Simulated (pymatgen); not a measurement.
# LiMnAs: X-ray and neutron lines compared

LiMnAs (space group P4/nmm, No. 129); a = 4.263 Å and c = 6.179 Å. The two patterns below are simulations from the same structure, for Cu Kα₁ radiation (1.5406 Å) and neutrons of 1 Å (without magnetic scattering). The axis d doesn’t depend on the wavelength, so lines of the same planes stand at the same place.

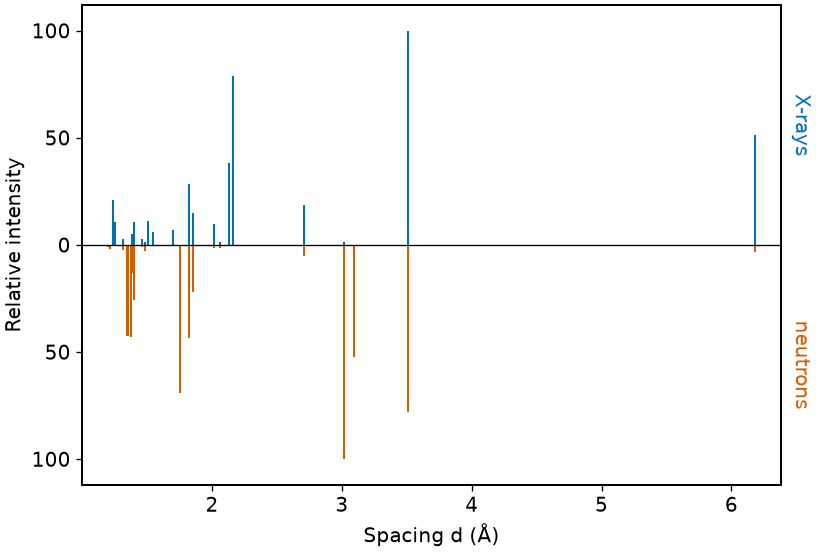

In the range that both cover, (101) (d = 3.509 Å) is the strongest line with X-rays and (110) (d = 3.014 Å) with neutrons. (110) goes from 1 % with X-rays to 100 % with neutrons. (112) goes from 79 % with X-rays to 1 % with neutrons. X-rays scatter from electrons, so As with 33 of them outweighs Li with 3, and the atoms' scattering falls off towards small d. Neutrons scatter from nuclei, without such a fall-off, and with scattering lengths that have nothing to do with the number of electrons: 6.6 fm for As, −3.7 fm for Mn and −1.9 fm for Li. The negative sign of Mn and Li means a phase opposite to that of the other nuclei. The X-ray pattern was computed with B factors of 0.6 to 0.8 Å², the neutron pattern with the atoms at rest. Both patterns are scaled to their strongest line in the range shown; lines under about 1 % are missing.

Measured cost of the runs behind these results (pymatgen, LiMnAs), all on 1 thread of Arm Neoverse V2, shared host:

| run | wall time |
| --- | --- |
| X-ray powder pattern | 1.3 s |
| neutron powder pattern | 1.3 s |
